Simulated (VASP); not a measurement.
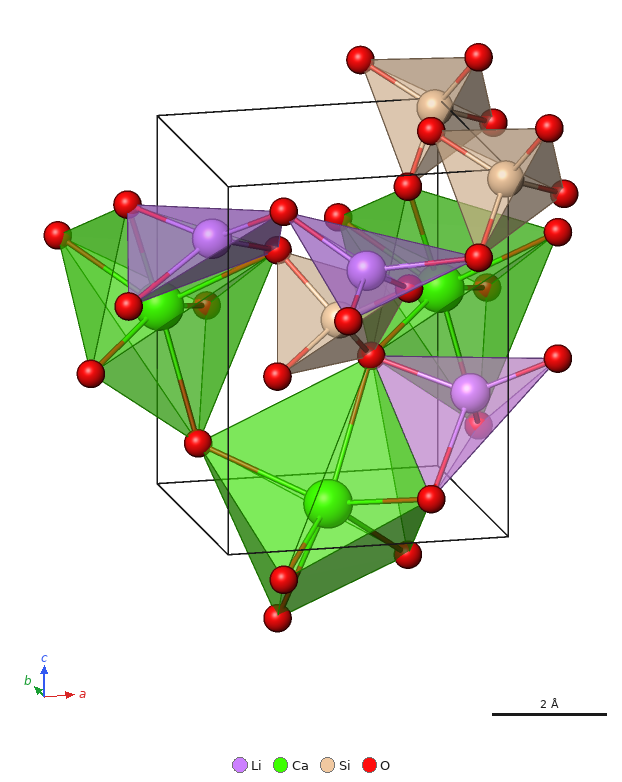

Figure 1. The structure as given in the input (polyhedral view of the cell of the calculation, seen slightly off an axis; polyhedra are completed across the faces of the cell).

**Li₃Ca₂Si₂O₈: molecular dynamics (part 1 of 7)**

System: Li₃Ca₂Si₂O₈ (defect cell, 15 atoms in the cell).
Method: Kohn-Sham DFT of a periodic cell, PBE, VASP PAW PBE potentials, recommended, no spin polarisation (VASP 6.6.1).

The structure derives from a Materials Project entry. It belongs to a series of runs on one base structure; here: dynamics from the last frame of the run before.

OSZICAR:
```
N       E                     dE             d eps       ncg     rms          rms(c)
DAV:   1     0.841306398035E+03    0.84131E+03   -0.43202E+04   408   0.168E+03
DAV:   2    -0.297912874230E+02   -0.87110E+03   -0.84708E+03   531   0.460E+02
DAV:   3    -0.103278810328E+03   -0.73488E+02   -0.73040E+02   506   0.136E+02
DAV:   4    -0.108543623502E+03   -0.52648E+01   -0.52512E+01   760   0.306E+01
DAV:   5    -0.109038102661E+03   -0.49448E+00   -0.49441E+00   608   0.610E+00    0.247E+01
DAV:   6    -0.979813168592E+02    0.11057E+02   -0.80717E+01   496   0.366E+01    0.124E+01
DAV:   7    -0.976303292291E+02    0.35099E+00   -0.15875E+01   584   0.172E+01    0.728E+00
DAV:   8    -0.972541671039E+02    0.37616E+00   -0.30463E+00   552   0.908E+00    0.422E+00
DAV:   9    -0.972470853364E+02    0.70818E-02   -0.10021E+00   576   0.516E+00    0.234E+00
DAV:  10    -0.972261613544E+02    0.20924E-01   -0.32151E-01   568   0.266E+00    0.973E-01
DAV:  11    -0.972428491450E+02   -0.16688E-01   -0.15752E-01   536   0.146E+00    0.107E+00
DAV:  12    -0.972396541800E+02    0.31950E-02   -0.11459E-01   576   0.105E+00    0.623E-01
DAV:  13    -0.972412424467E+02   -0.15883E-02   -0.19137E-02   544   0.592E-01    0.757E-01
DAV:  14    -0.972374965987E+02    0.37458E-02   -0.20439E-02   608   0.528E-01    0.169E-01
DAV:  15    -0.972381278013E+02   -0.63120E-03   -0.30296E-03   488   0.235E-01    0.112E-01
DAV:  16    -0.972380712462E+02    0.56555E-04   -0.50013E-04   480   0.897E-02    0.367E-02
DAV:  17    -0.972381120183E+02   -0.40772E-04   -0.77972E-05   440   0.430E-02    0.478E-02
DAV:  18    -0.972381061346E+02    0.58837E-05   -0.18773E-04   400   0.453E-02    0.192E-02
DAV:  19    -0.972381065977E+02   -0.46305E-06   -0.22843E-05   280   0.214E-02
      1 T=   664. E= -.96036265E+02 F= -.97238107E+02 E0= -.97198732E+02  EK= 0.12018E+01 SP= 0.00E+00 SK= 0.00E+00
       N       E                     dE             d eps       ncg     rms          rms(c)
DAV:   1    -0.962488494746E+02    0.98926E+00   -0.34812E+02   408   0.977E+01    0.432E+00
DAV:   2    -0.973420625199E+02   -0.10932E+01   -0.12562E+01   504   0.152E+01    0.359E+00
DAV:   3    -0.973366258941E+02    0.54366E-02   -0.23594E+00   696   0.555E+00    0.179E+00
DAV:   4    -0.972891673648E+02    0.47459E-01   -0.17962E-01   536   0.192E+00    0.930E-01
DAV:   5    -0.972758807146E+02    0.13287E-01   -0.79203E-02   560   0.143E+00    0.634E-01
DAV:   6    -0.972682298283E+02    0.76509E-02   -0.25758E-02   600   0.832E-01    0.242E-01
DAV:   7    -0.972682195312E+02    0.10297E-04   -0.93024E-03   568   0.454E-01    0.113E-01
DAV:   8    -0.972682311365E+02   -0.11605E-04   -0.13324E-03   592   0.172E-01    0.728E-02
DAV:   9    -0.972682389757E+02   -0.78392E-05   -0.24144E-04   520   0.761E-02    0.425E-02
DAV:  10    -0.972682457003E+02   -0.67245E-05   -0.69232E-05   480   0.514E-02
      2 T=   670. E= -.96056089E+02 F= -.97268246E+02 E0= -.97232470E+02  EK= 0.12122E+01 SP= 0.00E+00 SK= 0.00E+00
       N       E                     dE             d eps       ncg     rms          rms(c)
DAV:   1    -0.965324808336E+02    0.73576E+00   -0.10472E+02   408   0.610E+01    0.198E+00
DAV:   2    -0.968691221286E+02   -0.33664E+00   -0.35989E+00   466   0.950E+00    0.102E+00
DAV:   3    -0.968801412183E+02   -0.11019E-01   -0.29565E-01   744   0.236E+00    0.684E-01
DAV:   4    -0.968787519765E+02    0.13892E-02   -0.35713E-02   536   0.781E-01    0.538E-01
DAV:   5    -0.968765632290E+02    0.21887E-02   -0.97995E-03   592   0.472E-01    0.295E-01
DAV:   6    -0.968761458369E+02    0.41739E-03   -0.44207E-03   488   0.354E-01    0.100E-01
DAV:   7    -0.968761726564E+02   -0.26820E-04   -0.10180E-03   600   0.167E-01    0.486E-02
DAV:   8    -0.968761845727E+02   -0.11916E-04   -0.18786E-04   552   0.641E-02    0.296E-02
DAV:   9    -0.968761894411E+02   -0.48685E-05   -0.30167E-05   376   0.331E-02
      3 T=   502. E= -.95967316E+02 F= -.96876189E+02 E0= -.96843584E+02  EK= 0.90887E+00 SP= 0.00E+00 SK= 0.00E+00
       N       E                     dE             d eps       ncg     rms          rms(c)
DAV:   1    -0.967530736087E+02    0.12311E+00   -0.88607E+01   408   0.589E+01    0.301E+00
DAV:   2    -0.970907615683E+02   -0.33769E+00   -0.42386E+00   450   0.102E+01    0.200E+00
DAV:   3    -0.970617710865E+02    0.28990E-01   -0.52462E-01   680   0.337E+00    0.120E+00
DAV:   4    -0.970542968118E+02    0.74743E-02   -0.99442E-02   552   0.139E+00    0.805E-01
DAV:   5    -0.970510337939E+02    0.32630E-02   -0.44819E-02   560   0.893E-01    0.439E-01
DAV:   6    -0.970498277259E+02    0.12061E-02   -0.13462E-02   560   0.590E-01    0.187E-01
DAV:   7    -0.970498466653E+02   -0.18939E-04   -0.25500E-03   504   0.282E-01    0.107E-01
DAV:   8    -0.970498209069E+02    0.25758E-04   -0.42288E-04   536   0.112E-01    0.643E-02
DAV:   9    -0.970498169017E+02    0.40052E-05   -0.11911E-04   480   0.600E-02    0.301E-02
DAV:  10    -0.970498131969E+02    0.37048E-05   -0.38460E-05   384   0.353E-02
      4 T=   563. E= -.96030147E+02 F= -.97049813E+02 E0= -.97017969E+02  EK= 0.10197E+01 SP= 0.00E+00 SK= 0.00E+00
       N       E                     dE             d eps       ncg     rms          rms(c)
DAV:   1    -0.968995348665E+02    0.15028E+00   -0.57253E+01   408   0.510E+01    0.162E+00
DAV:   2    -0.971821830354E+02   -0.28265E+00   -0.30138E+00   420   0.930E+00    0.110E+00
DAV:   3    -0.971918413259E+02   -0.96583E-02   -0.22623E-01   784   0.192E+00    0.878E-01
DAV:   4    -0.971887103033E+02    0.31310E-02   -0.41779E-02   552   0.737E-01    0.620E-01
DAV:   5    -0.971875692781E+02    0.11410E-02   -0.14281E-02   584   0.556E-01    0.426E-01
DAV:   6    -0.971863686470E+02    0.12006E-02   -0.54995E-03   584   0.410E-01    0.156E-01
DAV:   7    -0.971865242642E+02   -0.15562E-03   -0.16008E-03   512   0.207E-01    0.653E-02
DAV:   8    -0.971865076433E+02    0.16621E-04   -0.23968E-04   544   0.874E-02    0.429E-02
DAV:   9    -0.971865040038E+02    0.36396E-05   -0.80478E-05   424   0.473E-02
      5 T=   637. E= -.96034625E+02 F= -.97186504E+02 E0= -.97153705E+02  EK= 0.11519E+01 SP= 0.00E+00 SK= 0.00E+00
       N       E                     dE             d eps       ncg     rms          rms(c)
DAV:   1    -0.967603161523E+02    0.42619E+00   -0.61432E+01   408   0.504E+01    0.172E+00
DAV:   2    -0.970858950645E+02   -0.32558E+00   -0.34430E+00   448   0.967E+00    0.126E+00
DAV:   3    -0.970920713368E+02   -0.61763E-02   -0.32816E-01   760   0.227E+00    0.100E+00
DAV:   4    -0.970859627837E+02    0.61086E-02   -0.62731E-02   552   0.857E-01    0.646E-01
DAV:   5    -0.970835342133E+02    0.24286E-02   -0.23015E-02   544   0.640E-01    0.481E-01
DAV:   6    -0.970816756935E+02    0.18585E-02   -0.13220E-02   528   0.526E-01    0.240E-01
DAV:   7    -0.970813586282E+02    0.31707E-03   -0.43560E-03   560   0.328E-01    0.902E-02
DAV:   8    -0.970813770565E+02   -0.18428E-04   -0.73844E-04   496   0.145E-01    0.533E-02
DAV:   9    -0.970813753684E+02    0.16881E-05   -0.11106E-04   488   0.528E-02    0.315E-02
DAV:  10    -0.970813714912E+02    0.38772E-05   -0.41771E-05   392   0.372E-02
      6 T=   595. E= -.96003753E+02 F= -.97081371E+02 E0= -.97047405E+02  EK= 0.10776E+01 SP= 0.00E+00 SK= 0.00E+00
       N       E                     dE             d eps       ncg     rms          rms(c)
DAV:   1    -0.968059276969E+02    0.27545E+00   -0.70913E+01   408   0.555E+01    0.143E+00
DAV:   2    -0.971460580959E+02   -0.34013E+00   -0.35062E+00   472   0.944E+00    0.938E-01
DAV:   3    -0.971652029602E+02   -0.19145E-01   -0.28732E-01   704   0.223E+00    0.639E-01
DAV:   4    -0.971659903839E+02   -0.78742E-03   -0.42206E-02   576   0.729E-01    0.658E-01
DAV:   5    -0.971633344054E+02    0.26560E-02   -0.17355E-02   584   0.423E-01    0.343E-01
DAV:   6    -0.971631937817E+02    0.14062E-03   -0.65111E-03   552   0.374E-01    0.242E-01
DAV:   7    -0.971628486972E+02    0.34508E-03   -0.28229E-03   600   0.274E-01    0.603E-02
DAV:   8    -0.971629036627E+02   -0.54966E-04   -0.45701E-04   480   0.104E-01    0.451E-02
DAV:   9    -0.971629027403E+02    0.92244E-06   -0.25982E-05   320   0.315E-02
      7 T=   636. E= -.96011618E+02 F= -.97162903E+02 E0= -.97128636E+02  EK= 0.11513E+01 SP= 0.00E+00 SK= 0.00E+00
       N       E                     dE             d eps       ncg     rms          rms(c)
DAV:   1    -0.969160394229E+02    0.24686E+00   -0.56161E+01   408   0.502E+01    0.194E+00
DAV:   2    -0.972572888232E+02   -0.34125E+00   -0.36124E+00   448   0.955E+00    0.143E+00
DAV:   3    -0.972686156676E+02   -0.11327E-01   -0.45144E-01   784   0.255E+00    0.918E-01
DAV:   4    -0.972631908443E+02    0.54248E-02   -0.41342E-02   536   0.859E-01    0.559E-01
DAV:   5    -0.972626644219E+02    0.52642E-03   -0.12613E-02   592   0.475E-01    0.474E-01
DAV:   6    -0.972615298105E+02    0.11346E-02   -0.76460E-03   592   0.380E-01    0.262E-01
DAV:   7    -0.972611894020E+02    0.34041E-03   -0.24862E-03   568   0.278E-01    0.114E-01
DAV:   8    -0.972612227319E+02   -0.33330E-04   -0.77551E-04   648   0.141E-01    0.532E-02
DAV:   9    -0.972612280413E+02   -0.53094E-05   -0.10082E-04   488   0.477E-02    0.354E-02
DAV:  10    -0.972612262029E+02    0.18384E-05   -0.28314E-05   336   0.318E-02
      8 T=   665. E= -.96057646E+02 F= -.97261226E+02 E0= -.97228208E+02  EK= 0.12036E+01 SP= 0.00E+00 SK= 0.00E+00
       N       E                     dE             d eps       ncg     rms          rms(c)
DAV:   1    -0.966077955953E+02    0.65343E+00   -0.34629E+01   408   0.405E+01    0.162E+00
DAV:   2    -0.968732984997E+02   -0.26550E+00   -0.27544E+00   423   0.875E+00    0.991E-01
DAV:   3    -0.968789794879E+02   -0.56810E-02   -0.20273E-01   792   0.183E+00    0.670E-01
DAV:   4    -0.968762062670E+02    0.27732E-02   -0.16800E-02   549   0.610E-01    0.463E-01
DAV:   5    -0.968757642597E+02    0.44201E-03   -0.54821E-03   536   0.373E-01    0.373E-01
DAV:   6    -0.968748159962E+02    0.94826E-03   -0.33541E-03   600   0.314E-01    0.171E-01
DAV:   7    -0.968747576860E+02    0.58310E-04   -0.15935E-03   496   0.207E-01    0.541E-02
DAV:   8    -0.968747644554E+02   -0.67693E-05   -0.23040E-04   512   0.816E-02    0.376E-02
DAV:   9    -0.968747672388E+02   -0.27834E-05   -0.32207E-05   368   0.317E-02
      9 T=   494. E= -.95981593E+02 F= -.96874767E+02 E0= -.96844210E+02  EK= 0.89317E+00 SP= 0.00E+00 SK= 0.00E+00
       N       E                     dE             d eps       ncg     rms          rms(c)
DAV:   1    -0.966742647709E+02    0.20050E+00   -0.64362E+01   408   0.472E+01    0.330E+00
DAV:   2    -0.970264087292E+02   -0.35214E+00   -0.46835E+00   456   0.101E+01    0.265E+00
DAV:   3    -0.969220812108E+02    0.10433E+00   -0.46267E-01   640   0.370E+00    0.112E+00
DAV:   4    -0.969135971297E+02    0.84841E-02   -0.99753E-02   456   0.163E+00    0.671E-01
DAV:   5    -0.969098174536E+02    0.37797E-02   -0.28632E-02   504   0.908E-01    0.398E-01
DAV:   6    -0.969089702471E+02    0.84721E-03   -0.12228E-02   560   0.559E-01    0.252E-01
DAV:   7    -0.969087647757E+02    0.20547E-03   -0.32959E-03   528   0.271E-01    0.118E-01
DAV:   8    -0.969087679095E+02   -0.31338E-05   -0.73473E-04   552   0.134E-01    0.907E-02
DAV:   9    -0.969087240908E+02    0.43819E-04   -0.26552E-04   496   0.853E-02    0.470E-02
DAV:  10    -0.969087139206E+02    0.10170E-04   -0.74157E-05   448   0.473E-02    0.156E-02
DAV:  11    -0.969087133429E+02    0.57776E-06   -0.19548E-05   248   0.242E-02
     10 T=   490. E= -.96021904E+02 F= -.96908713E+02 E0= -.96879619E+02  EK= 0.88681E+00 SP= 0.00E+00 SK= 0.00E+00
       N       E                     dE             d eps       ncg     rms          rms(c)
DAV:   1    -0.967702182778E+02    0.13850E+00   -0.37352E+01   408   0.420E+01    0.158E+00
DAV:   2    -0.970300958211E+02   -0.25988E+00   -0.27324E+00   453   0.850E+00    0.134E+00
DAV:   3    -0.970316932059E+02   -0.15974E-02   -0.23805E-01   704   0.204E+00    0.879E-01
DAV:   4    -0.970267255115E+02    0.49677E-02   -0.26799E-02   568   0.819E-01    0.456E-01
DAV:   5    -0.970266190616E+02    0.10645E-03   -0.46733E-03   520   0.382E-01    0.323E-01
DAV:   6    -0.970263310387E+02    0.28802E-03   -0.22736E-03   520   0.284E-01    0.153E-01
DAV:   7    -0.970263669948E+02   -0.35956E-04   -0.10610E-03   504   0.177E-01    0.686E-02
DAV:   8    -0.970263700185E+02   -0.30237E-05   -0.29486E-04   504   0.838E-02    0.435E-02
DAV:   9    -0.970263633826E+02    0.66359E-05   -0.72487E-05   392   0.413E-02
     11 T=   554. E= -.96023048E+02 F= -.97026363E+02 E0= -.96996256E+02  EK= 0.10033E+01 SP= 0.00E+00 SK= 0.00E+00
       N       E                     dE             d eps       ncg     rms          rms(c)
DAV:   1    -0.968548740687E+02    0.17150E+00   -0.49615E+01   408   0.444E+01    0.172E+00
DAV:   2    -0.970990883186E+02   -0.24421E+00   -0.27316E+00   464   0.842E+00    0.161E+00
DAV:   3    -0.970901308717E+02    0.89574E-02   -0.31410E-01   728   0.222E+00    0.108E+00
DAV:   4    -0.970836562043E+02    0.64747E-02   -0.44770E-02   520   0.911E-01    0.729E-01
DAV:   5    -0.970812732395E+02    0.23830E-02   -0.15557E-02   528   0.602E-01    0.520E-01
DAV:   6    -0.970799142852E+02    0.13590E-02   -0.13148E-02   576   0.566E-01    0.251E-01
DAV:   7    -0.970795049267E+02    0.40936E-03   -0.32235E-03   536   0.319E-01    0.862E-02
DAV:   8    -0.970795059784E+02   -0.10517E-05   -0.59041E-04   488   0.127E-01    0.507E-02
DAV:   9    -0.970794940206E+02    0.11958E-04   -0.95005E-05   464   0.548E-02    0.239E-02
DAV:  10    -0.970794939732E+02    0.47395E-07   -0.41515E-05   368   0.352E-02
     12 T=   600. E= -.95993222E+02 F= -.97079494E+02 E0= -.97048634E+02  EK= 0.10863E+01 SP= 0.00E+00 SK= 0.00E+00
       N       E                     dE             d eps       ncg     rms          rms(c)
DAV:   1    -0.971771274583E+02   -0.97633E-01   -0.49479E+01   408   0.472E+01    0.156E+00
DAV:   2    -0.974348330396E+02   -0.25771E+00   -0.28020E+00   453   0.879E+00    0.106E+00
DAV:   3    -0.974376239084E+02   -0.27909E-02   -0.22671E-01   728   0.211E+00    0.579E-01
DAV:   4    -0.974367552482E+02    0.86866E-03   -0.15041E-02   552   0.625E-01    0.407E-01
DAV:   5    -0.974364979069E+02    0.25734E-03   -0.65764E-03   536   0.359E-01    0.348E-01
DAV:   6    -0.974359271108E+02    0.57080E-03   -0.69045E-03   600   0.349E-01    0.176E-01
DAV:   7    -0.974357789856E+02    0.14813E-03   -0.18754E-03   560   0.216E-01    0.481E-02
DAV:   8    -0.974357874809E+02   -0.84954E-05   -0.28319E-04   488   0.884E-02    0.291E-02
DAV:   9    -0.974357842623E+02    0.32187E-05   -0.42362E-05   432   0.359E-02
     13 T=   773. E= -.96036129E+02 F= -.97435784E+02 E0= -.97406380E+02  EK= 0.13997E+01 SP= 0.00E+00 SK= 0.00E+00
       N       E                     dE             d eps       ncg     rms          rms(c)
DAV:   1    -0.972413739045E+02    0.19441E+00   -0.38603E+01   408   0.441E+01    0.179E+00
DAV:   2    -0.975396616176E+02   -0.29829E+00   -0.31798E+00   453   0.938E+00    0.109E+00
DAV:   3    -0.975465446839E+02   -0.68831E-02   -0.23440E-01   696   0.220E+00    0.669E-01
DAV:   4    -0.975456322889E+02    0.91239E-03   -0.26494E-02   528   0.785E-01    0.538E-01
DAV:   5    -0.975439634514E+02    0.16688E-02   -0.13598E-02   592   0.484E-01    0.340E-01
DAV:   6    -0.975436318527E+02    0.33160E-03   -0.10124E-02   552   0.406E-01    0.218E-01
DAV:   7    -0.975432505716E+02    0.38128E-03   -0.27775E-03   568   0.245E-01    0.535E-02
DAV:   8    -0.975432772643E+02   -0.26693E-04   -0.38350E-04   488   0.974E-02    0.365E-02
DAV:   9    -0.975432734098E+02    0.38545E-05   -0.43842E-05   424   0.375E-02
     14 T=   823. E= -.96054113E+02 F= -.97543273E+02 E0= -.97512596E+02  EK= 0.14892E+01 SP= 0.00E+00 SK= 0.00E+00
       N       E                     dE             d eps       ncg     rms          rms(c)
DAV:   1    -0.968603751769E+02    0.68290E+00   -0.40200E+01   408   0.442E+01    0.208E+00
DAV:   2    -0.971409633415E+02   -0.28059E+00   -0.30253E+00   463   0.915E+00    0.116E+00
DAV:   3    -0.971460157824E+02   -0.50524E-02   -0.24152E-01   728   0.217E+00    0.756E-01
DAV:   4    -0.971423666274E+02    0.36492E-02   -0.23329E-02   549   0.752E-01    0.471E-01
DAV:   5    -0.971414681441E+02    0.89848E-03   -0.55324E-03   496   0.398E-01    0.271E-01
DAV:   6    -0.971416731230E+02   -0.20498E-03   -0.69453E-03   584   0.342E-01    0.255E-01
DAV:   7    -0.971412451323E+02    0.42799E-03   -0.42781E-03   536   0.229E-01    0.802E-02
DAV:   8    -0.971412382318E+02    0.69005E-05   -0.44602E-04   536   0.100E-01    0.311E-02
DAV:   9    -0.971412417796E+02   -0.35478E-05   -0.57723E-05   432   0.408E-02
     15 T=   627. E= -.96007033E+02 F= -.97141242E+02 E0= -.97105031E+02  EK= 0.11342E+01 SP= 0.00E+00 SK= 0.00E+00
       N       E                     dE             d eps       ncg     rms          rms(c)
DAV:   1    -0.967803060447E+02    0.36093E+00   -0.59752E+01   408   0.474E+01    0.263E+00
DAV:   2    -0.970418343825E+02   -0.26153E+00   -0.34384E+00   458   0.939E+00    0.193E+00
DAV:   3    -0.970244148275E+02    0.17420E-01   -0.51261E-01   696   0.297E+00    0.124E+00
DAV:   4    -0.970150651119E+02    0.93497E-02   -0.76450E-02   552   0.117E+00    0.892E-01
DAV:   5    -0.970128159337E+02    0.22492E-02   -0.51456E-02   584   0.888E-01    0.748E-01
DAV:   6    -0.970083858725E+02    0.44301E-02   -0.18006E-02   568   0.619E-01    0.196E-01
DAV:   7    -0.970085811851E+02   -0.19531E-03   -0.46395E-03   536   0.312E-01    0.108E-01
DAV:   8    -0.970085555172E+02    0.25668E-04   -0.32661E-04   648   0.966E-02    0.658E-02
DAV:   9    -0.970085431564E+02    0.12361E-04   -0.10875E-04   448   0.585E-02    0.252E-02
DAV:  10    -0.970085431332E+02    0.23128E-07   -0.23576E-05   312   0.276E-02
     16 T=   552. E= -.96009483E+02 F= -.97008543E+02 E0= -.96967935E+02  EK= 0.99906E+00 SP= 0.00E+00 SK= 0.00E+00
       N       E                     dE             d eps       ncg     rms          rms(c)
DAV:   1    -0.968108386469E+02    0.19770E+00   -0.34429E+01   408   0.420E+01    0.175E+00
DAV:   2    -0.970766588481E+02   -0.26582E+00   -0.27834E+00   442   0.873E+00    0.107E+00
DAV:   3    -0.970813056053E+02   -0.46468E-02   -0.23026E-01   712   0.199E+00    0.640E-01
DAV:   4    -0.970789646199E+02    0.23410E-02   -0.20716E-02   576   0.632E-01    0.441E-01
DAV:   5    -0.970781831738E+02    0.78145E-03   -0.81133E-03   480   0.428E-01    0.310E-01
DAV:   6    -0.970779435744E+02    0.23960E-03   -0.54552E-03   536   0.304E-01    0.231E-01
DAV:   7    -0.970777091418E+02    0.23443E-03   -0.24480E-03   488   0.190E-01    0.106E-01
DAV:   8    -0.970777359854E+02   -0.26844E-04   -0.41134E-04   512   0.931E-02    0.482E-02
DAV:   9    -0.970777380502E+02   -0.20649E-05   -0.42887E-05   408   0.380E-02
     17 T=   573. E= -.96040259E+02 F= -.97077738E+02 E0= -.97034377E+02  EK= 0.10375E+01 SP= 0.00E+00 SK= 0.00E+00
       N       E                     dE             d eps       ncg     rms          rms(c)
DAV:   1    -0.966738409318E+02    0.40390E+00   -0.49445E+01   408   0.431E+01    0.214E+00
DAV:   2    -0.969737476400E+02   -0.29991E+00   -0.34177E+00   431   0.903E+00    0.289E+00
```

Cost: the PBE dynamics run behind this (15 atoms in its input) took 25 min on one MPI rank of Intel Xeon Platinum 8488C (Sapphire Rapids). Command: `mpirun -np 1 vasp_std > vasp.out`. The host was shared with other jobs.
